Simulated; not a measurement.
# V_B-H2 in BP (F-43m), charge −1, part 2 of 2

How does the lattice of BP (F-43m) respond to V_B-H2 at charge −1, and which states lie at the filling edge? The model is a cell of 54 host atoms with 1 B taken out and 2 H put in.

Plane-wave PAW DFT, r2SCAN; relaxation and single points of a defect supercell at fixed charge in a uniform background.

So far: The starting structure; Geometry, r2SCAN.

## 2. Geometry, r2SCAN (continued)

Level of this step: plane-wave PAW DFT, r2SCAN; relaxation of all atoms of a defect supercell at fixed charge in a uniform background; PAW set soft_1.

The steps of the relaxation:

| step | energy less that of the first step (eV) | largest force component (eV/Å) |
| --- | --- | --- |
| 1 | 0.0000 | 4.5551 |
| 2 | -2.0821 | 2.1340 |
| 3 | -2.8192 | 1.1488 |
| 4 | -3.0418 | 0.4360 |
| 5 | -3.0815 | 0.1396 |
| 6 | -3.0797 | 0.2736 |
| 7 | -3.0853 | 0.0147 |

Relaxation step 6 was tried and not accepted.

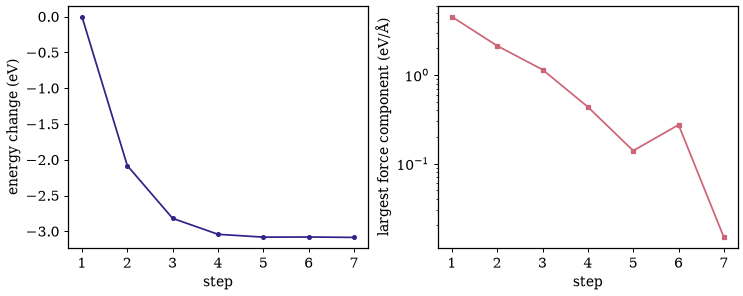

Energy and largest force along the relaxation.

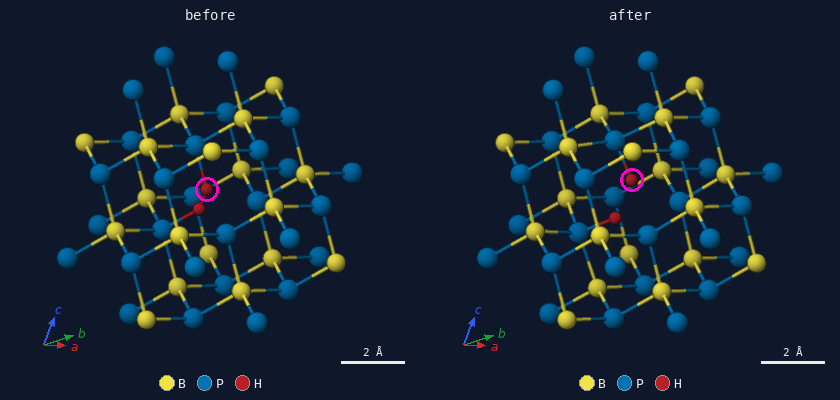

Before and after: the atoms that start within 5 Å of the centre. H55, which moves most, is ringed if it is among them.

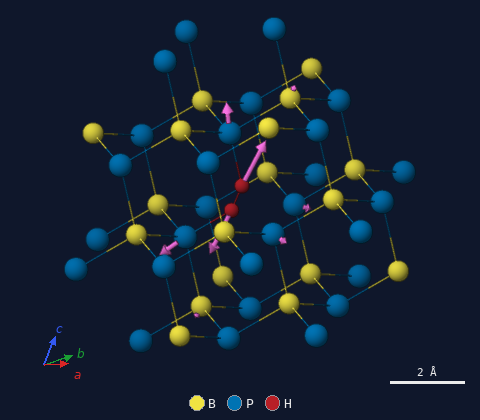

Displacements in the relaxation from the typed sites near the centre, exaggerated, the mean shift taken out; the longest in the cell stands for 0.37 Å.

The atoms that moved most (Å, from the sites as typed, ahead of the random displacement, the mean shift of all atoms taken out):

| atom | dx | dy | dz | length |
| --- | --- | --- | --- | --- |
| H55 | 0.261 | 0.255 | 0.029 | 0.366 |
| H54 | -0.249 | -0.242 | -0.018 | 0.348 |
| P22 | -0.111 | -0.110 | -0.092 | 0.181 |
| P24 | 0.107 | 0.107 | -0.083 | 0.172 |
| P28 | 0.023 | -0.023 | 0.062 | 0.070 |
| P40 | -0.022 | 0.023 | 0.062 | 0.070 |
| B43 | 0.033 | 0.033 | -0.002 | 0.047 |
| B45 | -0.029 | -0.029 | -0.002 | 0.041 |

The largest force component ends at 0.0147 eV/Å, within the tolerance of 0.02 eV/Å. The energy fell by 3.09 eV, counted from the randomly displaced start.

The atoms nearest to the centre after the run:

```
atom  distance (Å)
 H55         0.777
 H54         0.784
 P40         2.025
 P28         2.028
 P24         2.133
 P22         2.149
  B5         3.188
 B35         3.191
 B11         3.209
 B52         3.210
  B9         3.210
 B50         3.212
 B37         3.223
 B25         3.225
 B41         3.232
 B29         3.232
```

Neighbours of the added atoms: H54: P22 1.40, H55 1.47, P40 2.32 Å; H55: P24 1.41, H54 1.47, P28 2.30 Å.

## 3. Single point on the relaxed structure

This run also reports how far each state near the gap is spread, and the spin density at the nuclei.

Input file qm1_M2.point/input.yaml:

```yaml
crystal:
  checkpoint: "../qm1_M2.relax.run"
  host: checkpoint
total_charge: -1
basis:
  ecutwfc: 500
  xc_grid: 2
hamiltonian:
  xc: r2scan
  pseudopotentials: { kind: paw, paw: { folder: soft_1 } }
kpoints:
  mp_grid: { grid: [2, 2, 2], shift: [0.5, 0.5, 0.5] }
magnetization:
  spin_polarized: true
  initial_magnetization: 2
  spin_locking: { lock_magnetization: hard }
scf:
  occupations: { method: fixed }
  max_iter: 60
output:
  forces: true
  eigenvalues: true
  charged_corrections:
    epsilon: 9.31
    static_epsilon: 9.42
    defect_position: [0.666667, 0.333333, 0.666667]
  eigenstates: { localisation: true }
  populations: true
  efg: {}
  band_densities: [{ bands: [v1, v1] }, { bands: [c1, c1] }]
  write_density: true
  write_potential: true
  volumetric_format: npy
  elf: true
checkpoint:
  read: "../qm1_M2.relax.run"
  write: "../qm1_M2.point.run"
  compress: false
  write_wavefunctions: false
  write_every: 100000
```

Started as:

```sh
$ dft run input.yaml --threads 4 --pin off --max-ram 7536MiB --backend cpu --events-out ev --progress --plain --runs-dir out
```

Numbers of over 12 decimals in the logs are rounded to 6 here.

What it wrote:

```text
[...]
crystal.checkpoint: the structure is that of <dir>, a `relax` run, at its step 7: its result, under r2scan at a charge of -1 e; 55 atoms read, 0 with a starting moment; crystal.structure_sha256 for this input is
[...]
Crystal: 55 atoms, lattice volume = 630.129 Å³
Basis set: ecut = 500 eV, 16049 PW (Γ), exchange–correlation on 144×144×144 points (8 copies of the dense FFT grid, shifted against one another)
Bands: 164, of which v1, the nominal top of the filled ones, is band 108 counted from 1 (107 counted from 0)
Symmetry: 1 space group operations
[...]
k-points: 4 of 8 (time reversal used)
[...]
Stability of the state it starts from, as read at its close in the collinear treatment: not read, because the mixer in use, unlike msr1, does not test its closes by its own steps (another_mixer); its run was given moments
Starting moments: Σ|m| = 2 μB on 55 of 55 sites; this step starts from the density that it was given
[...]
SCF iter   1: F=—  HF=-24611.615645 eV  |F-HF|=—  |Δ(HF+E_count)|=         —  Δρ=3.91e-7 (↑3.90e-7 ↓3.91e-7)  dr2=2.92e-9  dr2_τ=2.33e-11  dr2_m=3.05e-12  M=2.000 μB ∫|m|=2.023 μB  β_m=1.20  ethr=4.32e-12  ⟨swp⟩=3.5  Hψ=3078  notcnv=0
[...]
SCF iter   2: F=-24611.615645 eV  HF=-24611.615645 eV  |F-HF|=1.05e-9  |Δ(HF+E_count)|=  8.04e-10  Δρ=2.97e-7 (↑2.96e-7 ↓2.97e-7)  dr2=1.64e-9  dr2_τ=1.30e-11  dr2_m=2.47e-13  M=2.000 μB ∫|m|=2.023 μB  ethr=1.35e-12  ⟨swp⟩=7.6  Hψ=5449  notcnv=0
SCF 1 converged in 2 iterations: F = -24611.615645 eV  dr2 = 1.64e-9
[...]
this state was not tested for a lower state beside it, because the mixer in use, unlike msr1, does not test its closes by its own steps (another_mixer; see scf.mixing.algorithm and scf.lower_state_search)
SCF converged after 2 iterations
Magnetization: 2.0000 μB (109.0000 up, 107.0000 down)
Absolute magnetization: 2.0244 μB (∫|ρ↑−ρ↓|, with the PAW one-centre terms)
[...]
Per-site moments (μB) at R_I (Å): [(0.00623241, 0.809328), (0.017635, 0.806227), (0.00637059, 0.809082), [... 52 left out ...]
Free energy (F): -24611.615645 eV
[...]
Internal energy: -24611.615645 eV  (E = F + TS)
E sigma→0 (E₀):  -24611.615645 eV
Fermi energy:    10.086907 (↑ 10.761350, ↓ 9.247153) eV
[...]
--- Forces (eV/Å), atoms counted from 1 ---
  atom   1  B     -0.00039804     0.00062524     0.00202096
  atom   2  P     -0.00249044    -0.00230577     0.00501852
  [... 2 atoms left out ...]
  atom   5  B     -0.00322355     0.00335771     0.00034847
  [... 5 atoms left out ...]
  atom  11  B      0.00466077    -0.00084123     0.00017900
  [... 10 atoms left out ...]
  atom  22  P      0.00848193     0.00410270    -0.00764892
  [... 1 atom left out ...]
  atom  24  P     -0.01119938    -0.01101486     0.00673016
  [... 3 atoms left out ...]
  atom  28  P      0.00503923    -0.00271448     0.00037286
  [... 6 atoms left out ...]
  atom  35  B      0.00403234    -0.00164868     0.00201899
  [... 4 atoms left out ...]
  atom  40  P     -0.00714143     0.00355176     0.00451967
  [... 11 atoms left out ...]
  atom  52  B      0.00195616     0.00151938     0.00176508
  [... 1 atom left out ...]
  atom  54  H      0.00752144     0.00670037     0.00264608
  atom  55  H     -0.00635111    -0.00582132    -0.01470499
  max |Σ_I F_I| component: 2.99e-3 eV/Å
--- PAW observables at the nuclei: V_zz in 10²¹ V/m², potentials from the cell's mean, atoms counted from 1 ---
  [... 8 lines on atoms farther from the defect left out ...]
  atom   5  B  V_zz =    -0.145865   η = 0.9258   by run symmetry: allowed
            electrostatic potential = -325.706913 V   contact ρ = 485.158385 e/Å³   contact ρ_s (e/Å³): all electrons +0.097149, valence +0.111126
  [... 10 lines on atoms farther from the defect left out ...]
  atom  11  B  V_zz =    -0.161826   η = 0.3416   by run symmetry: allowed
[...]
atom  22  P  V_zz =    -0.638019   η = 0.7959   by run symmetry: allowed
[...]
atom  24  P  V_zz =    -0.741915   η = 0.7099   by run symmetry: allowed
[...]
atom  28  P  V_zz =    -2.202215   η = 0.4320   by run symmetry: allowed
[...]
atom  35  B  V_zz =    -0.145528   η = 0.9316   by run symmetry: allowed
[...]
atom  40  P  V_zz =    -2.202984   η = 0.4306   by run symmetry: allowed
[...]
atom  52  B  V_zz =    -0.161959   η = 0.3398   by run symmetry: allowed
[...]
atom  54  H  V_zz =    +1.689281   η = 0.0489   by run symmetry: allowed
[...]
atom  55  H  V_zz =    +1.585932   η = 0.0669   by run symmetry: allowed
[...]
--- Charged-cell corrections in eV (Makov–Payne, q = -1.000 e, ε = 9.310 of the electrons, 9.420 with the ions) ---
[...]
E_corr1          = +0.260537  (monopole, q²α_M/2εL)
  F Makov-Payne    = n/a  (the rows are of the electrons' constant alone; dft place-levels tells what screens the charge)
[...]
--- Band table (eV; the first three rows and the last of 8) ---
[...]
[... further k-points left out ...]
--- Löwdin populations: 55 sites ---
  site symbol       q [e]    m [muB]
     0      B      3.6526     0.0170
     1      P      4.3010     0.0381
  [... 2 atoms left out ...]
     4      B      3.6450     0.0345
  [... 5 atoms left out ...]
    10      B      3.6545     0.0160
  [... 10 atoms left out ...]
    21      P      4.3484     0.0390
  [... 1 atom left out ...]
    23      P      4.3521     0.0361
  [... 3 atoms left out ...]
    27      P      4.6023     0.3316
  [... 6 atoms left out ...]
    34      B      3.6451     0.0345
  [... 4 atoms left out ...]
    39      P      4.6025     0.3314
  [... 11 atoms left out ...]
    51      B      3.6545     0.0160
  [... 1 atom left out ...]
    53      H      1.0021     0.0101
    54      H      1.0001     0.0131
  spilling = 0.009224 (of n_electrons = 216.000000)
--- Band densities, each state counted as filled ---
  window                                       electrons  max residual (eV)  cut levels
  bands: [v1, v1]                    1.000000 + 1.000000             1.2e-5           0
  bands: [c1, c1]                    1.000000 + 1.000000             1.0e-5           0
```

It took 66 s on 4 threads of Arm Neoverse V1, shared host; peak memory 3 GiB; 4.3 min of CPU time.

States next to the filling edge at the first k-point, on the run's own zero (eigenstates.tsv). The participation number counts the atoms that a state is spread over, of 55; bands count from 0.

```csv
spin,band,energy (eV),occupation,participation,largest share on,share
down,101,7.763,1.00,45.8,P46,0.04
down,102,7.782,1.00,47.0,P42,0.03
down,103,8.027,1.00,52.5,P47,0.03
down,104,8.481,1.00,43.0,P28,0.05
down,105,8.535,1.00,44.4,B15,0.03
down,106,9.247,1.00,22.7,P40,0.11
down,107,10.114,0.00,10.8,P28,0.20
down,108,10.852,0.00,51.8,P22,0.04
down,109,10.999,0.00,52.2,P8,0.03
down,110,11.045,0.00,53.3,P18,0.03
down,111,11.297,0.00,49.1,B19,0.03
up,103,7.975,1.00,51.9,P47,0.03
up,104,8.315,1.00,38.6,P28,0.07
up,105,8.422,1.00,40.8,P40,0.05
up,106,9.007,1.00,37.1,P40,0.07
up,107,9.551,1.00,13.5,P28,0.17
up,108,10.743,1.00,50.9,P22,0.04
up,109,10.939,0.00,52.2,P8,0.03
up,110,10.970,0.00,53.2,P18,0.03
up,111,11.227,0.00,48.8,B45,0.03
up,112,11.251,0.00,47.2,P10,0.03
up,113,11.262,0.00,46.0,P47,0.03
```

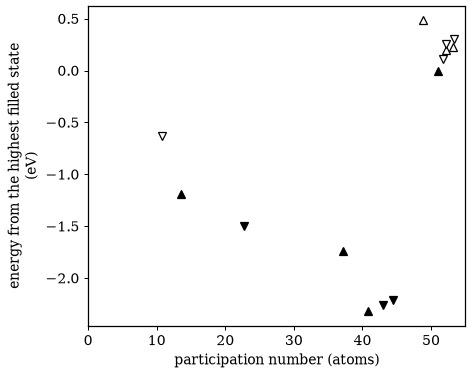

States next to the filling edge at the first k-point: energy against spread. Filled marks are occupied, open marks empty; triangles up and down are the spins.

Under r2SCAN at the first k-point of a 2×2×2 shifted mesh, the highest filled state is spin up, spread over 51 of 55 atoms, and the lowest empty one, 0.63 eV below it, is spin down, spread over 11 of 55 atoms.

Löwdin populations of the atoms near the centre, and their excess over far atoms of the same element, which can also hold differences between inequivalent host sites (the log counts sites from 0):

```csv
atom,distance from the centre (Å),electrons,excess
H55,0.78,1.000,-
H54,0.78,1.002,-
P40,2.02,4.602,0.296
P28,2.03,4.602,0.296
P24,2.13,4.352,0.046
P22,2.15,4.348,0.042
B5,3.19,3.645,-0.007
B35,3.19,3.645,-0.007
```

The largest moments in the atoms' spheres: P28 0.11, P40 0.11, P16 0.03, B5 0.03, B35 0.03, P32 0.02 μB.

Contact couplings A = (2/3) μ0 ge μB gN μN ρs / (2S h), for each element's most abundant magnetic isotope:

| atom | isotope | distance from the centre (Å) | contact spin density (e/Å³) | A (MHz) |
| --- | --- | --- | --- | --- |
| P40 | 31P | 2.02 | 1.44 | 192.6 |
| P28 | 31P | 2.03 | 1.43 | 192.5 |
| P4 | 31P | 4.93 | 0.329 | 44.2 |
| P34 | 31P | 4.93 | 0.329 | 44.1 |
| P16 | 31P | 4.94 | 0.300 | 40.2 |
| P47 | 31P | 5.89 | 0.285 | 38.2 |
| P2 | 31P | 4.93 | 0.257 | 34.5 |
| P32 | 31P | 4.94 | 0.257 | 34.5 |
| P20 | 31P | 4.94 | 0.228 | 30.5 |
| P46 | 31P | 3.77 | 0.164 | 22.0 |

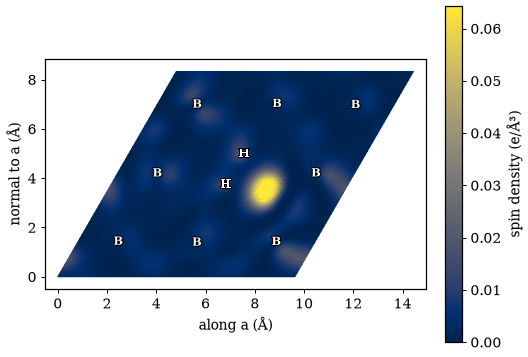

Spin density in the ac plane at fractional y = 0.333, through the centre, with atoms of B and H within 0.45 Å of it.

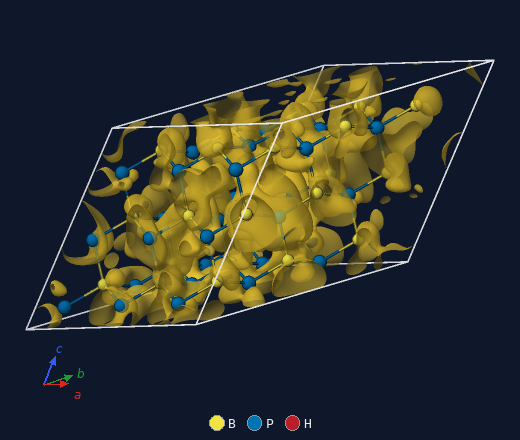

Surface of spin density = 0.0029 e/Å³, which holds about 70 % of the integral of its size.

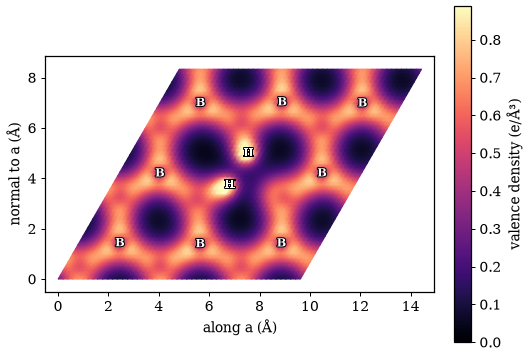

Valence density in the ac plane at fractional y = 0.333, through the centre, with atoms of B and H within 0.45 Å of it. It is the smooth field of the valence electrons, not physical close to the nuclei.

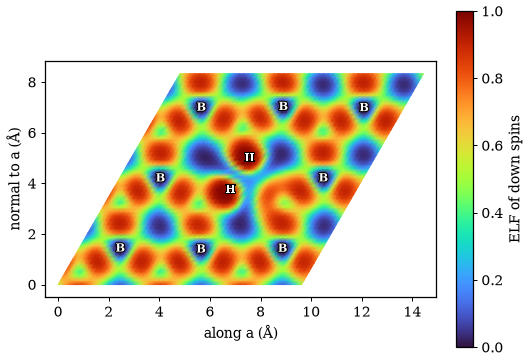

ELF of down spins in the ac plane at fractional y = 0.333, through the centre, with atoms of B and H within 0.45 Å of it. It is the smooth field of the valence electrons, not physical close to the nuclei.

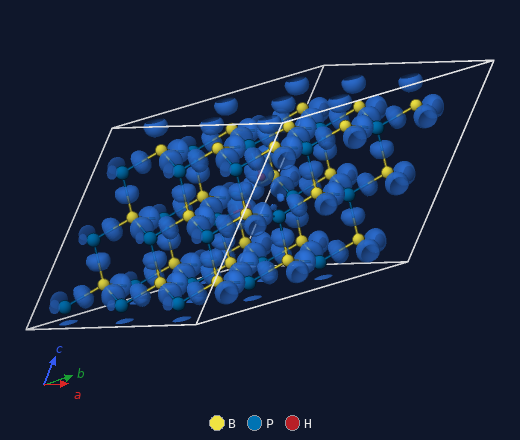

Surface of ELF of down spins = 0.85.

From the caveats of place-levels on the r2SCAN run of this state at a 2×2×2 shifted mesh, each cut to its opening words:

- charge −1 (2 μB): it parts from the run at its places by a charge that spreads by about 3.4 Å along one vector (1.4 Å or more is wide), by its potential at epsilon 9.31, taken [...]
- charge −1 (2 μB): its moments are held at its close (magnetization.spin_locking), by a field of 0.673 eV a Bohr magneton, and its energy and levels are of the state that this [...]
- charge −1 (2 μB): flagged: stability check not made

## 4. Summary of results

- charge: −1
- total moment: 2.00 μB, locked in the input
- energy over the lowest state of this charge, uncorrected: 1.27 eV
- energy gained in the first finished relaxation of this state as set up: 3.09 eV, from the start as set up
- largest displacement from the places given at the start: 0.37 Å
- atoms nearest to the centre: H 0.78, H 0.78, P 2.02, P 2.03, P 2.13, P 2.15 Å
- highest filled state at the first k-point: spin up, spread over 51 of 55 atoms
- lowest empty state at the first k-point: 0.63 eV below it, spin down, spread over 11 of 55 atoms

In words: At charge −1 the cell relaxes by 3.09 eV from its start (a figure that depends in part on that start) in its first finished relaxation; after the last one (r2SCAN) atoms stand up to 0.37 Å from the places given at the start; at the first k-point the highest filled state is spread over 51 of 55 atoms and the lowest empty one lies 0.63 eV below it. place-levels (r2SCAN) holds charge −1 at 0 μB (lowest) and 2 μB (1.25 eV over the lowest), and puts (0/−1) at 0.63 eV above the valence top, with a gap of 1.41 eV. Another run of this charge, with another spin or start, lies 1.27 eV lower under r2SCAN at a 2×2×2 shifted mesh, so this is not the ground state. The energy fell by 3.085 eV from the randomly displaced start; against the sites as typed, H55 ends farthest off, by 0.37 Å, once the mean shift is taken out. Under r2SCAN the spin or a carrier reads as spread out; as far as it is, those hyperfine couplings shrink as the cell grows and aren't those of a centre alone. Keep in mind: r2SCAN makes the gap too small and tends to spread out bound carriers.

[Logs are printed without paths, hosts, clocks, repeated set-up lines and the standing remarks that a program may print on its own settings, such as how far it seeks lower states.]

[Hosts, paths, dates, database ids (printed as entryN), source tags and the programs' standing remarks are cut or masked in the printed files.]

[A defect's name tells the site on which it was built; relaxed atoms can leave that site.]

[For some hosts the program warned that the k-mesh of the response run may be too coarse for force constants and the static dielectric constant; such warnings are not shown here.]
